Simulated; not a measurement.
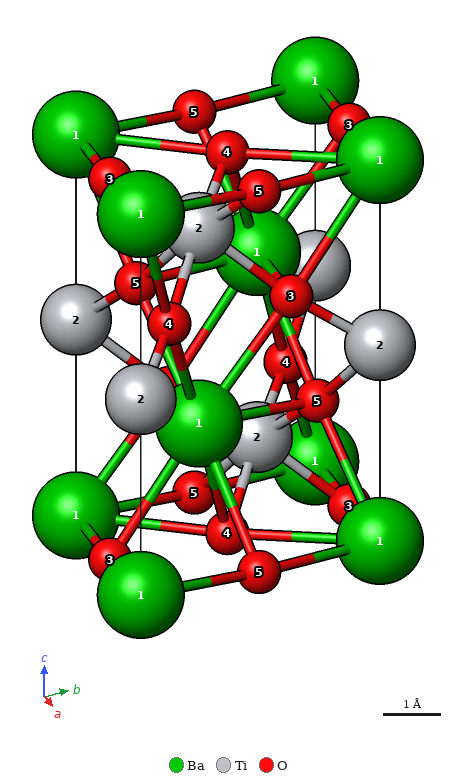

The input geometry (ball-and-stick view of the cell 3 times as large as that of the calculation, set on its symmetry axes, seen slightly off an axis; atoms are numbered from 1 in the order of the input). An atom can appear more than once, as a periodic image.

**Single-point calculation of BaTiO$_{3}$ (part 1 of 2)**

System: BaTiO$_{3}$ (R3m, 5 atoms in the cell).
Method: DFT r2SCAN+U, scalar-relativistic, plane waves, PAW, Ueff = 3 eV on Ti d, spin-polarised.

The structure derives from an entry of the Crystallography Open Database. It belongs to a series of runs on one base structure; here: large parallel starting moments. Figures and captions count atoms from 1; the log counts them from 0 in places.

The input:
```yaml
crystal:
  lattice:
    - [2.8276681575, 1.6325549719, 2.317731608]
    - [-2.8276681575, 1.6325549719, 2.317731608]
    - [0.0, -3.2651099438, 2.317731608]
  atoms:
    - { symbol: Ba, position: [0.0, 0.0, 0.0] }
    - { symbol: Ti, position: [0.514, 0.514, 0.514], spin: 2.5 }
    - { symbol: O, position: [0.4916, 0.4916, 0.9815] }
    - { symbol: O, position: [0.4916, 0.9815, 0.4916] }
    - { symbol: O, position: [0.9815, 0.4916, 0.4916] }
basis:
  ecutwfc: 500
kpoints:
  mp_grid: { grid: [6, 6, 6] }
hamiltonian:
  xc: r2scan
  hubbard: { sites: [{ species: Ti, l: d, u_eff: 3.0 }] }
scf:
  occupations: { method: gaussian, width: 0.05 }
output:
  forces: true
  stress: true
  eigenvalues: true
  populations: true
magnetization:
  spin_polarized: true
```

Command:
```bash
dft run input.yaml --threads 1 --pin off --max-ram 2560MiB --backend cpu --events-out ev --progress --plain --runs-dir out
```

Output:
```
Warning: where an SCF of this run starts from atoms to list the orders of its open shells, Ti (site 1, from 0) starts with 2.00 μB on its 3d shell, in the place of the 2.50 μB that the deck gives it: its open shells can hold no more by Hund's first rule. To start from spheres of the given moment, type scf.initial_density.shell_occupations: []
Ba: projections on atomic orbitals take those of the free atom [Kr 4d10] 5s2 5p6 6s2, of charge +0.00 (hamiltonian.pseudopotentials.projection_atoms); the dataset's partial waves leave at most 9.7e-6 of an orbital's norm unspanned inside its sphere
Ti: projections on atomic orbitals take those of the free atom [Ne] 3s2 3p6 3d2 4s2, of charge +0.00 (hamiltonian.pseudopotentials.projection_atoms); the dataset's partial waves leave at most 4.1e-7 of an orbital's norm unspanned inside its sphere
O: projections on atomic orbitals take those of the free atom [He] 2s2 2p4, of charge +0.00 (hamiltonian.pseudopotentials.projection_atoms); the dataset's partial waves leave at most 1.9e-8 of an orbital's norm unspanned inside its sphere
Engine: dft, aarch64-unknown-linux-gnu
Pseudopotentials: kind: paw
Pseudopotential: Ba, paw, valence charge 10, recommended cutoff 500 eV (meta_gga), Ba.paw
Pseudopotential: Ti, paw, valence charge 12, recommended cutoff 500 eV (meta_gga), Ti.paw
Pseudopotential: O, paw, valence charge 6, recommended cutoff 500 eV (meta_gga), O.paw
Functional definition: r2SCAN
  parameter k0 = 0.174
  parameter k1 = 0.065
  parameter a1 = 4.9479
  exchange = r2scan_x(k0 = k0, k1 = k1, a1 = a1)
  correlation = r2scan_c
Crystal: 5 atoms, lattice volume = 64.196 Å³
Basis set: ecut = 500 eV, 1647 PW (Γ), exchange–correlation on 120×120×120 points (64 copies of the dense FFT grid, shifted against one another)
Bands: 27, of which v1, the nominal top of the filled ones, is band 20 counted from 1 (19 counted from 0)
Symmetry: 6 space group operations
Space group: R3m (ITA 160), of the structure as read, at distance tolerance 4.0e-5 Å
Magnetic group: BNS 160.65 (UNI 1295), of the structure as read, at distance tolerance 4.0e-5 Å
k-points: 32 of 216 (time reversal used)
Non-local potential: Ba, projectors of the file, l = 0: 3, l = 1: 2, l = 2: 2, l = 3: 2
Non-local potential: Ti, projectors of the file, l = 0: 3, l = 1: 2, l = 2: 3, l = 3: 1
Non-local potential: O, projectors of the file, l = 0: 2, l = 1: 2, l = 2: 1
PAW form: soft (Blöchl's): semilocal exchange-correlation on the pseudo side does not see the compensation charge
PAW frozen core: Ba, regenerated for the run's functional (the file was generated under x = pbe(κ = 0.804, μ = 0.2195149727645171), c = pbe(β = 0.06672455060314922))
PAW frozen core: Ti, regenerated for the run's functional (the file was generated under x = pbe(κ = 0.804, μ = 0.2195149727645171), c = pbe(β = 0.06672455060314922))
PAW frozen core: O, regenerated for the run's functional (the file was generated under x = pbe(κ = 0.804, μ = 0.2195149727645171), c = pbe(β = 0.06672455060314922))
PAW one-centre angular grid: Ba, 302 points (default); XC on 160 Gauss nodes
PAW one-centre angular grid: Ti, 590 points (default); XC on 160 Gauss nodes
PAW one-centre angular grid: O, 302 points (default); XC on 160 Gauss nodes
Initial density: superposition of atomic densities (chi_scale 0.1, normalization cell, long waves kept (reshape's long-wave potential 0.00 eV rms))
Starting moments: Σ|m| = 2.5 μB on 1 of 5 sites
Initial wavefunctions: pseudopotential atomic-orbital guess
Functional: x = r2scan, c = r2scan; τ floored in thin density (d = 2e-4 eV/Å³)
SCF iter   1: F=—  HF=-10179.319842 eV  |F-HF|=—  |Δ(HF+E_count)|=         —  Δρ=9.56e-2 (↑9.56e-2 ↓6.28e-2)  dr2=2.78e0  dr2_τ=2.07e-1  dr2_m=3.35e0  M=0.000 μB ∫|m|=0.823 μB  β_m=0.30  ethr=3.10e-3  ⟨swp⟩=8.1  Hψ=9603  notcnv=0
preconditioner: auto → Resta (q_TF=auto, 2.521 Å⁻¹)  ε∞=4.5  [insulator: Δε(μ)=2.636 eV  Ē_g=13.601 eV  σ=0.050 eV  W_gap=1.00  n_scr=18 (ndim 8)  ℏωp=25.4 eV  f_vac=0.000  D(μ)=0.00/eV (n_scr^D=0)  ε∞_Penn≈4.5]
spin=Collinear: Resta preconditioning applied to the charge; magnetization (m = ρ↑ − ρ↓) channel mixes plain (no charge-response kernel on spin).
SCF iter   2: F=—  HF=-10180.217292 eV  |F-HF|=—  |Δ(HF+E_count)|=   8.97e-1  Δρ=6.42e-2 (↑6.42e-2 ↓4.81e-2)  dr2=1.12e0  dr2_τ=3.65e-2  dr2_m=1.67e0  M=0.000 μB ∫|m|=0.815 μB  β_m=0.30  ethr=3.10e-3  ⟨swp⟩=3.1  Hψ=3855  notcnv=0  defer=136  κ⁻¹=1.0e0(r=1)
SCF iter   3: F=—  HF=-10180.634204 eV  |F-HF|=—  |Δ(HF+E_count)|=   4.17e-1  Δρ=4.17e-2 (↑3.46e-2 ↓4.17e-2)  dr2=2.12e-1  dr2_τ=2.19e-2  dr2_m=7.96e-1  M=0.000 μB ∫|m|=0.827 μB  β_m=0.30  ethr=2.81e-3  ⟨swp⟩=3.3  Hψ=3903  notcnv=0  defer=150  κ⁻¹=5.8e-3(r=2)
SCF iter   4: F=—  HF=-10180.997309 eV  |F-HF|=—  |Δ(HF+E_count)|=   3.63e-1  Δρ=4.10e-2 (↑4.10e-2 ↓2.40e-2)  dr2=6.14e-1  dr2_τ=2.05e-2  dr2_m=5.44e-1  M=0.000 μB ∫|m|=0.567 μB  β_m=0.30  ethr=5.29e-4  ⟨swp⟩=3.3  Hψ=3745  notcnv=0  defer=162  κ⁻¹=7.6e-4(r=3)
SCF iter   5: F=—  HF=-10181.022245 eV  |F-HF|=—  |Δ(HF+E_count)|=   2.49e-2  Δρ=2.29e-2 (↑1.98e-2 ↓2.29e-2)  dr2=1.13e-2  dr2_τ=8.42e-3  dr2_m=2.66e-1  M=0.000 μB ∫|m|=0.557 μB  β_m=0.30  ethr=5.29e-4  ⟨swp⟩=3.6  Hψ=3894  notcnv=0  defer=160  κ⁻¹=5.8e-4(r=4)
SCF iter   6: F=—  HF=-10181.109902 eV  |F-HF|=—  |Δ(HF+E_count)|=   8.77e-2  Δρ=1.74e-2 (↑1.74e-2 ↓1.60e-2)  dr2=3.48e-3  dr2_τ=3.23e-3  dr2_m=1.63e-1  M=0.000 μB ∫|m|=0.459 μB  β_m=0.30  ethr=2.82e-5  ⟨swp⟩=2.6  Hψ=3388  notcnv=0  defer=164  κ⁻¹=2.3e-5(r=5)
SCF iter   7: F=—  HF=-10181.160655 eV  |F-HF|=—  |Δ(HF+E_count)|=   5.08e-2  Δρ=1.29e-2 (↑1.28e-2 ↓1.29e-2)  dr2=3.64e-4  dr2_τ=1.80e-3  dr2_m=9.75e-2  M=0.000 μB ∫|m|=0.392 μB  β_m=0.30  ethr=8.69e-6  ⟨swp⟩=2.4  Hψ=2823  notcnv=0  defer=164
Mixer restart at iter 7: flushing history
spin-set hold released at iteration 7 (site moments contracting): the magnetisation degrees of freedom join the quasi-Newton model from the next iteration; the mixer history was flushed
SCF iter   8: F=—  HF=-10181.191968 eV  |F-HF|=—  |Δ(HF+E_count)|=   3.13e-2  Δρ=1.03e-2 (↑1.03e-2 ↓1.00e-2)  dr2=1.14e-4  dr2_τ=1.09e-3  dr2_m=6.07e-2  M=0.000 μB ∫|m|=0.332 μB  β_m=0.30  ethr=9.09e-7  ⟨swp⟩=2.6  Hψ=3069  notcnv=0  defer=166  κ⁻¹=1.0e0(r=1)
SCF iter   9: F=—  HF=-10181.245433 eV  |F-HF|=—  |Δ(HF+E_count)|=   5.35e-2  Δρ=2.78e-3 (↑2.78e-3 ↓2.75e-3)  dr2=3.01e-5  dr2_τ=1.08e-4  dr2_m=4.48e-3  M=0.000 μB ∫|m|=0.124 μB  β_m=0.30  ethr=2.85e-7  ⟨swp⟩=3.8  Hψ=4511  notcnv=0  defer=166  κ⁻¹=6.5e-3(r=2)
SCF iter  10: F=—  HF=-10181.247883 eV  |F-HF|=—  |Δ(HF+E_count)|=   2.45e-3  Δρ=2.13e-3 (↑2.13e-3 ↓2.07e-3)  dr2=1.35e-5  dr2_τ=5.74e-5  dr2_m=2.58e-3  M=0.000 μB ∫|m|=0.089 μB  β_m=0.30  ethr=7.52e-8  ⟨swp⟩=3.0  Hψ=3465  notcnv=0  defer=167  κ⁻¹=4.0e-3(r=3)
SCF iter  11: F=—  HF=-10181.250496 eV  |F-HF|=—  |Δ(HF+E_count)|=   2.61e-3  Δρ=3.57e-4 (↑2.65e-4 ↓3.57e-4)  dr2=1.29e-5  dr2_τ=2.69e-6  dr2_m=5.26e-5  M=0.000 μB ∫|m|=0.014 μB  β_m=0.30  ethr=3.37e-8  ⟨swp⟩=3.7  Hψ=4004  notcnv=0  defer=167  κ⁻¹=3.7e-4(r=4)
SCF iter  12: F=—  HF=-10181.250552 eV  |F-HF|=—  |Δ(HF+E_count)|=   5.60e-5  Δρ=2.05e-4 (↑1.36e-4 ↓2.05e-4)  dr2=4.88e-6  dr2_τ=5.94e-7  dr2_m=1.48e-5  M=0.000 μB ∫|m|=0.006 μB  β_m=0.30  ethr=3.23e-8  ⟨swp⟩=2.5  Hψ=2748  notcnv=0  defer=167  κ⁻¹=7.7e-5(r=5)
SCF iter  13: F=—  HF=-10181.250588 eV  |F-HF|=—  |Δ(HF+E_count)|=   3.52e-5  Δρ=5.57e-5 (↑5.57e-5 ↓4.69e-5)  dr2=7.99e-7  dr2_τ=5.12e-8  dr2_m=1.31e-6  M=0.000 μB ∫|m|=0.001 μB  β_m=0.30  ethr=1.22e-8  ⟨swp⟩=2.6  Hψ=3077  notcnv=0  defer=167  κ⁻¹=1.8e-6(r=6)
SCF iter  14: F=—  HF=-10181.250591 eV  |F-HF|=—  |Δ(HF+E_count)|=   3.45e-6  Δρ=1.73e-5 (↑1.73e-5 ↓1.15e-5)  dr2=1.17e-7  dr2_τ=6.90e-9  dr2_m=9.15e-8  M=0.000 μB ∫|m|=0.000 μB  β_m=0.30  ethr=2.00e-9  ⟨swp⟩=2.2  Hψ=2868  notcnv=0  defer=167  κ⁻¹=4.0e-7(r=7)
iter 15 did not close the SCF: its close was put off for a magnetic moment that had not settled (scf_convergence_deferred on its scf_iter line)
SCF iter  15: F=-10181.250591 eV  HF=-10181.250591 eV  |F-HF|=4.22e-8  |Δ(HF+E_count)|=   1.30e-7  Δρ=7.54e-6 (↑7.54e-6 ↓6.05e-6)  dr2=1.05e-8  dr2_τ=1.19e-9  dr2_m=2.43e-8  M=0.000 μB ∫|m|=0.000 μB  β_m=0.30  ethr=2.50e-10  ⟨swp⟩=11.9  Hψ=8620  notcnv=0  κ⁻¹=6.8e-8(r=8)
iter 16 did not close the SCF: its close was put off for a magnetic moment that had not settled (scf_convergence_deferred on its scf_iter line)
SCF iter  16: F=-10181.250591 eV  HF=-10181.250591 eV  |F-HF|=1.21e-8  |Δ(HF+E_count)|=   5.99e-8  Δρ=3.52e-6 (↑3.52e-6 ↓2.84e-6)  dr2=1.72e-8  dr2_τ=2.92e-10  dr2_m=2.49e-9  M=0.000 μB ∫|m|=0.000 μB  β_m=0.30  ethr=2.62e-11  ⟨swp⟩=2.3  Hψ=5431  notcnv=0  κ⁻¹=5.5e-8(r=8)
iter 17 did not close the SCF: its close was put off for a magnetic moment that had not settled (scf_convergence_deferred on its scf_iter line)
SCF iter  17: F=-10181.250591 eV  HF=-10181.250591 eV  |F-HF|=1.78e-10  |Δ(HF+E_count)|=   1.61e-9  Δρ=5.73e-7 (↑5.73e-7 ↓4.29e-7)  dr2=7.76e-11  dr2_τ=5.49e-12  dr2_m=1.03e-10  M=0.000 μB ∫|m|=0.000 μB  β_m=0.30  ethr=2.62e-11  ⟨swp⟩=1.3  Hψ=4756  notcnv=0  κ⁻¹=8.6e-8(r=8)
iter 18 did not close the SCF: its close was put off for a magnetic moment that had not settled (scf_convergence_deferred on its scf_iter line)
SCF iter  18: F=-10181.250591 eV  HF=-10181.250591 eV  |F-HF|=1.15e-10  |Δ(HF+E_count)|=  1.09e-10  Δρ=3.81e-7 (↑3.81e-7 ↓2.85e-7)  dr2=2.52e-11  dr2_τ=2.23e-12  dr2_m=4.97e-11  M=0.000 μB ∫|m|=0.000 μB  β_m=0.30  ethr=1.00e-12  ⟨swp⟩=1.0  Hψ=3585  notcnv=0  κ⁻¹=6.4e-9(r=8)
SCF iter  19: F=-10181.250591 eV  HF=-10181.250591 eV  |F-HF|=3.64e-12  |Δ(HF+E_count)|=  1.46e-10  Δρ=6.21e-8 (↑5.02e-8 ↓6.21e-8)  dr2=1.14e-12  dr2_τ=8.66e-14  dr2_m=1.36e-12  M=0.000 μB ∫|m|=0.000 μB  ethr=1.00e-12  ⟨swp⟩=1.0  Hψ=4780  notcnv=0
SCF 1 converged in 19 iterations: F = -10181.250591 eV  dr2 = 1.14e-12
  greatest PAW one-centre occupation: 1.000 electrons in one spin orbital (limit 2), on the Ti atom at site 1 (counted from 0), in its partial waves of l = 0
Symmetry: 1 space group operations
k-points: 112 of 216 (time reversal used)
Starting moments: Σ|m| = 2 μB on 1 of 5 sites
```

The r2SCAN+U single point behind this (5 atoms in its input) took 2.3 min (wall time) on one thread of Arm Neoverse V2, with a peak memory of 0.79 GiB. The host was shared with other jobs. The program was a development build.
